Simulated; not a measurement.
**C$_{2}$Sc$_{2}$: single-point calculation**

The run: single-point calculation of C$_{2}$Sc$_{2}$. Method and program: UKS PBE-D4/def2-TZVP.

The geometry comes from this level: PBE0-D4/def2-SVP.

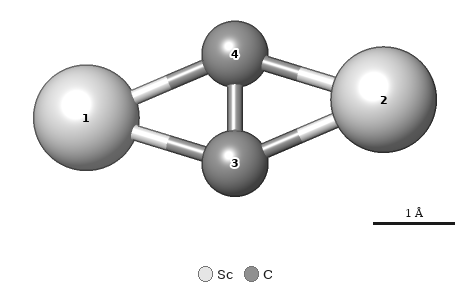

Fig. 1: The structure (ball-and-stick view, seen at a tilt; atoms are numbered from 1 in the order of the input). Sticks mark near contacts. Bond lengths as drawn: C–C 1.39 Å and C–Sc 2.03 Å.

Input:
```yaml
crystal:
  periodic: [false, false, false]
  atoms:
    - {symbol: Sc, position_ang: [-0.175746, 1.898925, 0.000027]}
    - {symbol: Sc, position_ang: [0.177022, -1.898813, -0.000444]}
    - {symbol: C, position_ang: [-0.691398, -0.064226, 0.037257]}
    - {symbol: C, position_ang: [0.690122, 0.064114, -0.036840]}
basis:
  gaussian: {orbitals: def2-TZVP, initial_orbitals: start.molden}
magnetization: {spin_polarized: true, initial_magnetization: 0}
hamiltonian: {xc: pbe, dispersion: d4}
scf: {omitted_lower_state_checks: [starts]}
output: {orbitals: {seedname: orbitals}}
```

Hardware: 4 threads of Arm Neoverse V2, 23 GiB of memory available, shared host.

Launch command:
```bash
dft run in.yaml --threads 4 --pin off --events-out ev --progress --plain --max-ram 3916MiB
```

What the program printed:
```
Functional definition: PBE
  name "PBE"
  cite "Perdew, Burke & Ernzerhof, Phys. Rev. Lett. 77, 3865 (1996) doi:10.1103/PhysRevLett.77.3865"
  parent pbe
  parameter kappa = 0.804
  parameter beta = 0.06672455060314922
  exchange = pbe_x(kappa = kappa, mu = beta*pi^2/3)
  correlation = pbe_c(beta = beta)
these checks for a lower state are left out or cut short: starts
1256 factors; their error is unknown
mean field evaluation 1: about -43455.5383 eV, gradient 6.5e0 eV
mean field evaluation 2: about -43455.7052 eV, gradient 2.3e-1 eV
mean field evaluation 4: about -43455.6353 eV, gradient 1.7e-1 eV
mean field evaluation 8: about -43455.6354 eV, gradient 2.6e-5 eV
mean field -43455.63542656 eV, -1596.9651466385 hartree, gradient 4.8e-6 eV, S^2 1.007449; 0 other end points of the search recorded, 0 dependent functions left out
reference -43455.63546836 eV, -1596.9651481747 hartree; 27, 27 occupied and 125, 125 virtual orbitals, 1256 factors
Total energy: -43455.76136152 eV, -1596.9697746628 hartree
Checks for a lower state left out: starts
```

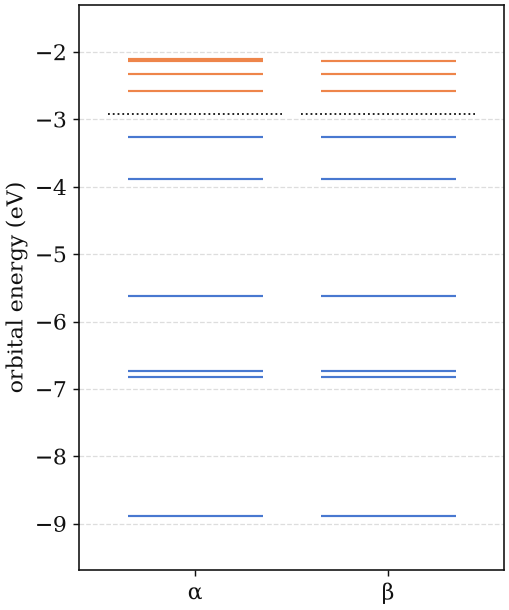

Fig. 2: Orbital energies near the frontier for α and β spins; the dotted line parts filled from empty levels, and levels within 0.02 eV of each other stand side by side. α: highest filled −3.26 eV, lowest empty −2.59 eV, 0.67 eV apart; β: highest filled −3.26 eV, lowest empty −2.59 eV, 0.67 eV apart.

Results in brief:

- outcome: converged
- total energy: −43455.7614 eV
- mean-field energy: −43455.6355 eV
- dispersion energy: −0.1259 eV
- ⟨S²⟩: 1.007
- SCF solution under orbital rotations: stable
- HOMO: −3.26 eV
- LUMO: −2.59 eV
- wall time: 3.1 s (CPU time 11 s)
- peak memory: 0.3 GiB

⟨S²⟩ is 1.01 against 0.00 for a pure state: the solution is spin-contaminated.
